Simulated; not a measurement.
**Collinear magnetic orders of BaMn2Sb2**

Does BaMn2Sb2 prefer parallel or opposed moments?

Program: an electronic-structure code. Level of theory: PBEsol; plane-wave spin-polarised DFT, collinear, PAW, self-consistent single point; PAW set soft_1. Results are calculated unless marked as measured.

## Step 1: The starting structure

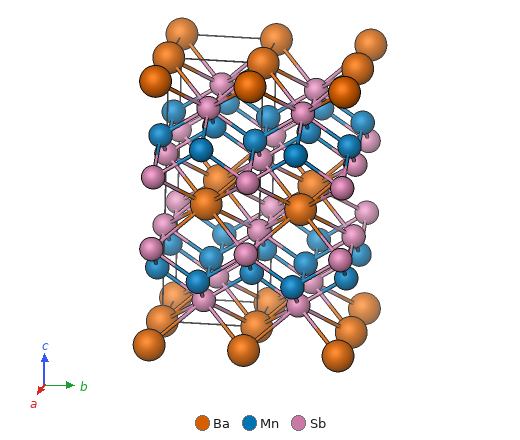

The cell as given, slightly off an axis (barium orange, manganese blue, antimony pink). 2×2×1 cells are drawn. This picture shows the conventional cell, with its axes. Some periodic images of atoms are drawn too.

Structure file:

```cif
data_structure
_symmetry_space_group_name_H-M 'I4/mmm'
_symmetry_Int_Tables_number 139
_cell_length_a 4.5303
_cell_length_b 4.5303
_cell_length_c 12.9438
_cell_angle_alpha 90.000
_cell_angle_beta 90.000
_cell_angle_gamma 90.000
_cell_volume 265.65
loop_
_atom_site_label
_atom_site_type_symbol
_atom_site_symmetry_multiplicity
_atom_site_Wyckoff_symbol
_atom_site_fract_x
_atom_site_fract_y
_atom_site_fract_z
_atom_site_occupancy
Ba1 Ba 2 a 0.00000 0.00000 0.00000 1
Mn1 Mn 4 d 0.00000 0.50000 0.25000 1
Sb1 Sb 4 e 0.50000 0.50000 0.13623 1
```

## Step 2: Run 1 (ferro ++)

The density is converged from the given moments; the state reached depends on that start.

All moments start parallel, the simplest order.

Input file input.yaml:

```yaml
crystal:
  lattice:
    - [-2.265153, 2.265153, 6.471912]
    - [2.265153, -2.265153, 6.471912]
    - [2.265153, 2.265153, -6.471912]
  atoms:
    - { symbol: Ba, position: [0.0, 0.0, 0.0] }
    - { symbol: Mn, position: [0.75, 0.25, 0.5], spin: 3.5 }
    - { symbol: Mn, position: [0.25, 0.75, 0.5], spin: 3.5 }
    - { symbol: Sb, position: [0.636233, 0.636233, 0.0] }
    - { symbol: Sb, position: [0.363767, 0.363767, 0.0] }
magnetization:
  spin_polarized: true
kpoints:
  mp_grid: { grid: [12, 12, 12] }
hamiltonian:
  xc: pbesol
  pseudopotentials: { kind: paw, paw: { folder: soft_1 }, xc_functional: pbe }
scf:
  occupations: { method: fermi_dirac, width: 0.1 }
  lower_state_search: "off"
checkpoint:
  write: ground.run
  compress: false
  write_wavefunctions: false
  write_every: 100000
```

Launch:

```sh
$ dft run input.yaml --threads 4 --pin off --max-ram 8192MiB --backend cpu --events-out ev --progress --plain --runs-dir out
```

Numbers of over 12 decimals in the logs are rounded to 6 here.

Output:

```text
basis.fft_grid_basis auto: the FFT boxes are laid along the combinations [[1, 0, 1], [0, 1, 1], [0, 0, 1]] of the cell's own vectors, 4.530, 4.530 and 7.221 Å long. The dense box has 32×32×50 points. Along the cell's own vectors, as sized, it would have 50×50×50, 2.44 times as many. Of the 16 symmetry operations that the crystal satisfies within crystal.symmetry.tolerance (time reversal apart; of a slab, those that k [...]
Engine: dft, aarch64-unknown-linux-gnu
Pseudopotentials: kind: paw
Pseudopotential: Ba, paw, valence charge 10, recommended cutoff 420 eV (normal), soft_1/Ba.paw
Pseudopotential: Mn, paw, valence charge 15, recommended cutoff 420 eV (normal), soft_1/Mn.paw
Pseudopotential: Sb, paw, valence charge 15, recommended cutoff 420 eV (normal), soft_1/Sb.paw
Functional definition: PBEsol
  exchange = pbesol_x
  correlation = pbesol_c
Crystal: 5 atoms, lattice volume = 132.827 Å³
Basis set: ecut = 420 eV, 2573 PW (Γ), FFT grids on a1+a3, a2+a3, a3
Bands: 47, of which v1, the nominal top of the filled ones, is band 35 counted from 1 (34 counted from 0)
Symmetry: 16 space group operations
Space group: I4/mmm (ITA 139), of the structure as read, at distance tolerance 5.1e-5 Å
Magnetic group: BNS 139.531 (UNI 1191), of the structure as read, at distance tolerance 5.1e-5 Å
k-points: 163 of 1728
Non-local potential: Ba, projectors of the file, l = 0: 3, l = 1: 2, l = 2: 2, l = 3: 2
Non-local potential: Mn, projectors of the file, l = 0: 3, l = 1: 2, l = 2: 3, l = 3: 1
Non-local potential: Sb, projectors of the file, l = 0: 2, l = 1: 2, l = 2: 2, l = 3: 1
PAW form: soft (Blöchl's): semilocal exchange-correlation on the pseudo side does not see the compensation charge
PAW frozen core: Ba, regenerated for the run's functional, and the local potential with it (the file was generated under x = pbe(κ = 0.804, μ = 0.219515), c = pbe(β = 0.066725))
PAW frozen core: Mn, regenerated for the run's functional, and the local potential with it (the file was generated under x = pbe(κ = 0.804, μ = 0.219515), c = pbe(β = 0.066725))
PAW frozen core: Sb, regenerated for the run's functional, and the local potential with it (the file was generated under x = pbe(κ = 0.804, μ = 0.219515), c = pbe(β = 0.066725))
PAW one-centre angular grid: Ba, 194 points (default); XC on 64 Gauss nodes
PAW one-centre angular grid: Mn, 590 points (default); XC on 64 Gauss nodes
PAW one-centre angular grid: Sb, 590 points (default); XC on 64 Gauss nodes
Initial density: superposition of atomic densities (chi_scale 0.1, normalization cell, long waves kept (reshape's long-wave potential 0.01 eV rms))
Starting moments: Σ|m| = 7 μB on 2 of 5 sites
Initial wavefunctions: pseudopotential atomic-orbital guess
Functional: x = pbesol(κ = 0.804, μ = 0.123457), c = pbesol(β = 0.046)
SCF iter   1: F=—  HF=-26420.234710 eV  |F-HF|=—  |Δ(HF+E_count)|=         —  Δρ=5.91e-2 (↑4.43e-2 ↓5.91e-2)  dr2=1.92e1  dr2_m=1.16e-1  M=5.904 μB ∫|m|=6.439 μB  β_m=0.30  ethr=3.10e-3  ⟨swp⟩=11.7  Hψ=76979  notcnv=0  defer=18
preconditioner: auto → Kerker (q_TF=auto, 2.452 Å⁻¹)  [metal: Δε(μ)=0.001 eV  Ē_g=7.886 eV  σ=0.100 eV  W_gap=0.00  n_scr=32 (ndim 8)  ℏωp=18.2 eV  f_vac=0.000  D(μ)=5.41/eV (n_scr^D=32)]
spin=Collinear: Kerker preconditioning applied to the charge; magnetization (m = ρ↑ − ρ↓) channel mixes plain (no charge-response kernel on spin).
SCF iter   2: F=—  HF=-26418.568774 eV  |F-HF|=—  |Δ(HF+E_count)|=    1.67e0  Δρ=2.18e-2 (↑1.54e-2 ↓2.18e-2)  dr2=2.57e0  dr2_m=4.97e-2  M=7.085 μB ∫|m|=7.476 μB  β_m=0.30  ethr=3.10e-3  ⟨swp⟩=3.0  Hψ=34538  notcnv=0  defer=488
Mixer restart at iter 2: flushing history
spin-set hold released at iteration 2 (the charge has settled, or the pull on large starting moments outlasts its swing): the magnetisation degrees of freedom join the quasi-Newton model from the next iteration; the mixer history was flushed
SCF iter   3: F=—  HF=-26418.150453 eV  |F-HF|=—  |Δ(HF+E_count)|=   4.18e-1  Δρ=1.39e-2 (↑1.39e-2 ↓9.37e-3)  dr2=1.20e0  dr2_m=4.44e-2  M=7.003 μB ∫|m|=7.425 μB  β_m=0.35  ethr=3.10e-3  ⟨swp⟩=3.1  Hψ=24585  notcnv=0  defer=291
SCF iter   4: F=—  HF=-26417.981735 eV  |F-HF|=—  |Δ(HF+E_count)|=   1.69e-1  Δρ=9.72e-3 (↑8.49e-3 ↓9.72e-3)  dr2=5.41e-1  dr2_m=4.82e-2  M=7.192 μB ∫|m|=7.602 μB  β_m=0.37  ethr=1.71e-3  ⟨swp⟩=2.1  Hψ=18040  notcnv=0  defer=294
SCF iter   5: F=—  HF=-26417.873720 eV  |F-HF|=—  |Δ(HF+E_count)|=   1.08e-1  Δρ=7.44e-3 (↑4.00e-3 ↓7.44e-3)  dr2=1.68e-1  dr2_m=2.59e-2  M=7.411 μB ∫|m|=7.818 μB  β_m=0.73  ethr=7.73e-4  ⟨swp⟩=3.2  Hψ=24878  notcnv=0  defer=302
SCF iter   6: F=—  HF=-26417.847105 eV  |F-HF|=—  |Δ(HF+E_count)|=   2.66e-2  Δρ=1.24e-3 (↑6.98e-4 ↓1.24e-3)  dr2=1.20e-2  dr2_m=1.49e-4  M=7.605 μB ∫|m|=8.010 μB  β_m=0.74  ethr=2.40e-4  ⟨swp⟩=3.2  Hψ=26190  notcnv=0  defer=334
SCF iter   7: F=—  HF=-26417.846096 eV  |F-HF|=—  |Δ(HF+E_count)|=   1.01e-3  Δρ=6.85e-4 (↑3.54e-4 ↓6.85e-4)  dr2=1.39e-3  dr2_m=6.88e-5  M=7.585 μB ∫|m|=7.994 μB  β_m=0.87  ethr=1.71e-5  ⟨swp⟩=1.9  Hψ=17438  notcnv=0  defer=336
SCF iter   8: F=—  HF=-26417.845975 eV  |F-HF|=—  |Δ(HF+E_count)|=   1.21e-4  Δρ=2.76e-4 (↑2.76e-4 ↓1.57e-4)  dr2=3.09e-4  dr2_m=6.54e-6  M=7.581 μB ∫|m|=7.989 μB  β_m=0.93  ethr=1.98e-6  ⟨swp⟩=2.0  Hψ=19665  notcnv=0  defer=336
SCF iter   9: F=—  HF=-26417.845956 eV  |F-HF|=—  |Δ(HF+E_count)|=   1.88e-5  Δρ=6.46e-5 (↑6.46e-5 ↓3.99e-5)  dr2=2.34e-5  dr2_m=6.24e-7  M=7.578 μB ∫|m|=7.986 μB  β_m=0.97  ethr=4.41e-7  ⟨swp⟩=1.3  Hψ=15074  notcnv=0  defer=336
SCF iter  10: F=—  HF=-26417.845954 eV  |F-HF|=—  |Δ(HF+E_count)|=   2.30e-6  Δρ=1.28e-5 (↑9.29e-6 ↓1.28e-5)  dr2=4.63e-7  dr2_m=9.18e-8  M=7.576 μB ∫|m|=7.985 μB  β_m=0.98  ethr=3.34e-8  ⟨swp⟩=2.0  Hψ=19860  notcnv=0  defer=336
SCF iter  11: F=—  HF=-26417.845954 eV  |F-HF|=—  |Δ(HF+E_count)|=   6.48e-9  Δρ=5.41e-6 (↑2.68e-6 ↓5.41e-6)  dr2=1.32e-7  dr2_m=4.17e-9  M=7.576 μB ∫|m|=7.984 μB  β_m=0.99  ethr=1.43e-10  ⟨swp⟩=3.0  Hψ=33375  notcnv=0
SCF iter  12: F=-26417.845954 eV  HF=-26417.845954 eV  |F-HF|=1.13e-8  |Δ(HF+E_count)|=   1.20e-8  Δρ=1.43e-6 (↑1.43e-6 ↓1.04e-6)  dr2=1.41e-8  dr2_m=8.97e-11  M=7.576 μB ∫|m|=7.984 μB  ethr=1.43e-10  ⟨swp⟩=2.3  Hψ=28462  notcnv=0
SCF 1 converged in 12 iterations: F = -26417.845954 eV  dr2 = 1.41e-8
  greatest PAW one-centre occupation: 1.000 electrons in one spin orbital (limit 2), on the Mn atom at site 2 (counted from 0), in its partial waves of l = 0
SCF converged after 12 iterations
Magnetization: 7.5762 μB (38.7881 up, 31.2119 down)
Absolute magnetization: 7.9932 μB (∫|ρ↑−ρ↓|, with the PAW one-centre terms)
Spin contamination: 0.2893 ħ² per cell (⟨S²⟩ above its minimum at these occupations)
Per-site moments (μB) at R_I (Å): [(0.041961, 1.508382), (3.568087, 1.114469), (3.568087, 1.114469), (-0.053072, 1.114469), (-0.053072, 1.114469)]
Free energy (F): -26417.845954 eV
Harris-Foulkes:  -26417.845954 eV  (|F-HF|=1.13e-8)
Internal energy: -26417.701274 eV  (E = F + TS)
E sigma→0 (E₀):  -26417.773614 eV
Entropy (-TS):   -0.144680 eV (-28.936 meV/atom)
Fermi energy:    10.642817 eV
--- Per-component energies (eV) ---
  E_band       = -943.282106
  E_kinetic    = 1117.712249
  E_local      = -9836.970739  (includes V_loc(G=0)·N_el)
  E_nonlocal   = 1813.789464
  E_hartree    = 4010.705956
  E_xc         = -604.654355
  E_vxc        = -581.701166  (∫ρ·V_xc dr)
  E_paw        = -16654.879799  (= ΣΔE_a)
  E_vpaw       = -1477.512848  (= ΣTr[D̂ρ^β])
  E_aug_tail   = 0.000451  (compensation charges beyond the density's cutoff)
  E_ewald      = -6264.558950
  E_core_change = 1.154449  (= ΣΔE_core)
  E_smearing   = -0.144680  (= −TS)
  E_closure    = -0.000000  (closes the sum)
  Σ components = -26417.845954   (vs F -26417.845954, Δ=0.00e0)
```

Wall time 40 s (4 threads of Arm Neoverse V1, shared host); peak memory 1.4 GiB.

Site moment by atom:

```tsv
atom	site moment (μB)
Ba1	0.04
Mn2	3.57
Mn3	3.57
Sb4	-0.05
Sb5	-0.05
```

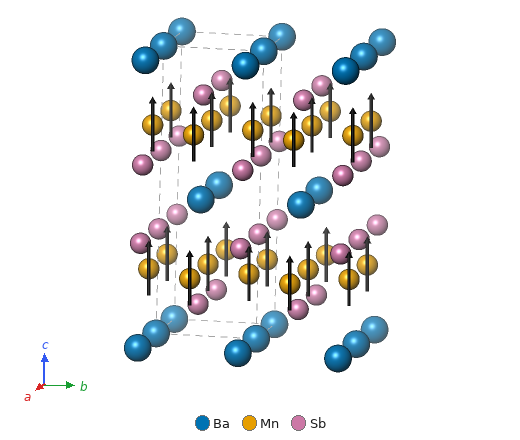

Site moment as arrows, the longest 3.57 μB. Up and down stand for the sign. Arrows give size and sign along the axis of quantisation, drawn up and down the page. 2×2×1 conventional cells are drawn. Some periodic images of atoms are drawn too.

The run ends ferromagnetic, with moments up to 3.57 μB.

## Step 3: Order 2, typed as antiferro +−

Now an order with opposed moments, at the same cutoff and smearing.

Edit input.yaml of step 2 so:

```diff
@@ -8,3 +8,3 @@
     - { symbol: Mn, position: [0.75, 0.25, 0.5], spin: 3.5 }
-    - { symbol: Mn, position: [0.25, 0.75, 0.5], spin: 3.5 }
+    - { symbol: Mn, position: [0.25, 0.75, 0.5], spin: -3.5 }
     - { symbol: Sb, position: [0.636233, 0.636233, 0.0] }
```

Output:

```text
[...]
Crystal: 5 atoms, lattice volume = 132.827 Å³
Basis set: ecut = 420 eV, 2573 PW (Γ), FFT grids on a1+a3, a2+a3, a3
Bands: 47, of which v1, the nominal top of the filled ones, is band 35 counted from 1 (34 counted from 0)
Symmetry: 8 space group operations
[...]
k-points: 163 of 1728 (time reversal used)
[...]
Starting moments: Σ|m| = 7 μB on 2 of 5 sites
Starting magnetic order: antiferromagnet; an inversion exchanges its spin sublattices: spin-degenerate at every k-point
[...]
SCF iter   1: F=—  HF=-26420.332180 eV  |F-HF|=—  |Δ(HF+E_count)|=         —  Δρ=5.15e-2 (↑5.15e-2 ↓5.15e-2)  dr2=1.85e1  dr2_m=1.11e-1  M=-0.000 μB ∫|m|=6.509 μB  β_m=0.30  ethr=3.10e-3  ⟨swp⟩=11.1  Hψ=77043  notcnv=0  defer=199
[...]
SCF iter  14: F=-26418.260856 eV  HF=-26418.260856 eV  |F-HF|=3.41e-9  |Δ(HF+E_count)|=   1.00e-8  Δρ=9.14e-7 (↑9.14e-7 ↓7.98e-7)  dr2=3.44e-9  dr2_m=1.20e-10  M=-0.000 μB ∫|m|=8.141 μB  ethr=1.43e-10  ⟨swp⟩=2.0  Hψ=27891  notcnv=0
SCF 1 converged in 14 iterations: F = -26418.260856 eV  dr2 = 3.44e-9
[...]
SCF converged after 14 iterations
Magnetization: -0.0000 μB (35.0000 up, 35.0000 down)
Absolute magnetization: 8.1483 μB (∫|ρ↑−ρ↓|, with the PAW one-centre terms)
[...]
Per-site moments (μB) at R_I (Å): [(2.8599816902741064e-7, 1.508382), (3.642467, 1.114469), (-3.642472, 1.114469), (8.411224317147415e-7, 1.114469), (8.411224315849107e-7, 1.114469)]
Free energy (F): -26418.260856 eV
[...]
Internal energy: -26418.217435 eV  (E = F + TS)
E sigma→0 (E₀):  -26418.239145 eV
Entropy (-TS):   -0.043422 eV (-8.684 meV/atom)
Fermi energy:    10.696463 eV
[...]
```

Wall time 72 s (4 threads); peak memory 1.5 GiB; 4.8 min of CPU time.

Site moment by atom:

```tsv
atom	site moment (μB)
Ba1	0.00
Mn2	3.64
Mn3	-3.64
Sb4	0.00
Sb5	0.00
```

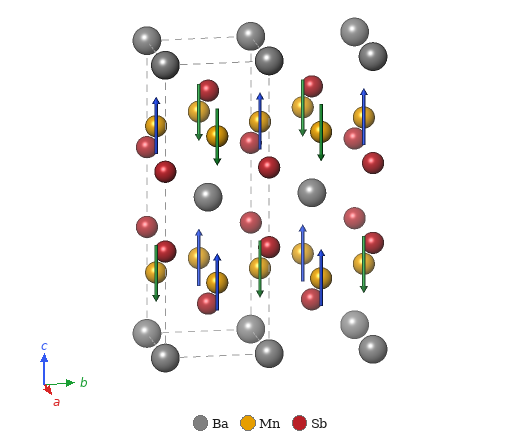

Site moment as arrows, the longest 3.64 μB. Up and down stand for the sign. Arrows give size and sign along the axis of quantisation, drawn up and down the page. The two directions have two colours. 1×2×1 conventional cells are drawn. Some periodic images of atoms are drawn too.

The run ends antiferromagnetic, with moments up to 3.64 μB, 83.0 meV an atom below the first run in free energy.

## Step 4: Start 3: antiferro q=(1/2,1/2,1/2) +−+−

Wavevectors q are in fractions of the reciprocal vectors of the first cell as typed.

This order needs a doubled cell of 10 atoms.

input.yaml, the sections that differ from step 3:

```yaml
crystal:
  lattice:
    - [-4.530306, 4.530306, 12.943824]
    - [0.0, 0.0, 12.943824]
    - [0.0, 4.530306, 0.0]
  atoms:
    - { symbol: Ba, position: [0.0, 0.0, 0.0] }
    - { symbol: Ba, position: [0.5, 0.0, 0.0] }
    - { symbol: Mn, position: [0.0, 0.25, 0.5], spin: 3.5 }
    - { symbol: Mn, position: [0.5, 0.25, 0.5], spin: -3.5 }
    - { symbol: Mn, position: [0.5, 0.75, 0.5], spin: 3.5 }
    - { symbol: Mn, position: [0.0, 0.75, 0.5], spin: -3.5 }
    - { symbol: Sb, position: [0.0, 0.636233, 0.0] }
    - { symbol: Sb, position: [0.5, 0.636233, 0.0] }
    - { symbol: Sb, position: [0.0, 0.363767, 0.0] }
    - { symbol: Sb, position: [0.5, 0.363767, 0.0] }
kpoints:
  mp_grid: { grid: [6, 12, 12] }
# magnetization, hamiltonian, scf, checkpoint: as in step 3
```

Output:

```text
[...]
Crystal: 10 atoms, lattice volume = 265.655 Å³
Basis set: ecut = 420 eV, 5195 PW (Γ), FFT grids on a1−a2−a3, a2, a3
Bands: 93, of which v1, the nominal top of the filled ones, is band 70 counted from 1 (69 counted from 0)
Symmetry: 16 space group operations
[...]
k-points: 100 of 864
[...]
Starting moments: Σ|m| = 14 μB on 4 of 10 sites
[...]
Free energy (F): -52835.600445 eV
[...]
Internal energy: -52835.291983 eV  (E = F + TS)
E sigma→0 (E₀):  -52835.446214 eV
Entropy (-TS):   -0.308461 eV (-30.846 meV/atom)
Fermi energy:    10.593276 eV
[...]
[key lines of the parts left out:]
SCF converged after 12 iterations
Magnetization: 0.0000 μB (70.0000 up, 70.0000 down)
```

The job ended after 56 s (4 threads; peak memory 2.8 GiB; 3.7 min of CPU time).

Site moment by atom:

```tsv
atom	site moment (μB)
Ba1	0.00
Ba2	0.00
Mn3	3.57
Mn4	-3.57
Mn5	3.57
Mn6	-3.57
Sb7	0.05
Sb8	-0.05
Sb9	-0.05
Sb10	0.05
```

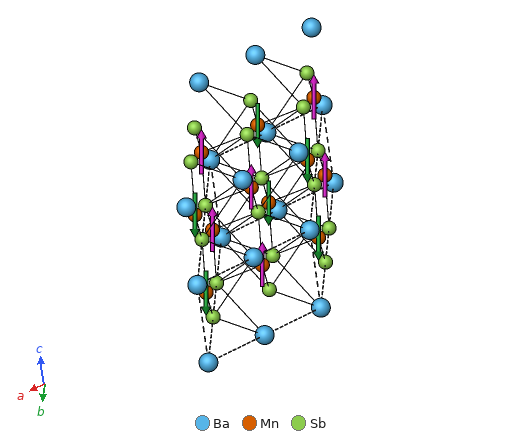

Site moment as arrows, the longest 3.57 μB. Up and down stand for the sign. Arrows give size and sign along the axis of quantisation, drawn up and down the page. The two directions have two colours. Bonds to atoms that aren't drawn are left out. 1×1×2 cells are drawn. Some periodic images of atoms are drawn too.

The run ends antiferromagnetic, with moments up to 3.57 μB, 9.15 meV an atom above the first run in free energy.

(Continued in part 2 of 2.)

[Logs and program files are shortened in this print: banners, set-up blocks, solver, clock and traceback lines can be left out without a mark of their own.]

[Logs are printed without paths, hosts, clocks, repeated set-up lines and the standing remarks that a program may print on its own settings, such as how far it seeks lower states.]

[Hosts, paths, dates, database ids (printed as entryN), source tags and the programs' standing remarks are cut or masked in the printed files.]

[Where a cell is said to come from a database of computed structures, the database is the Materials Project.]
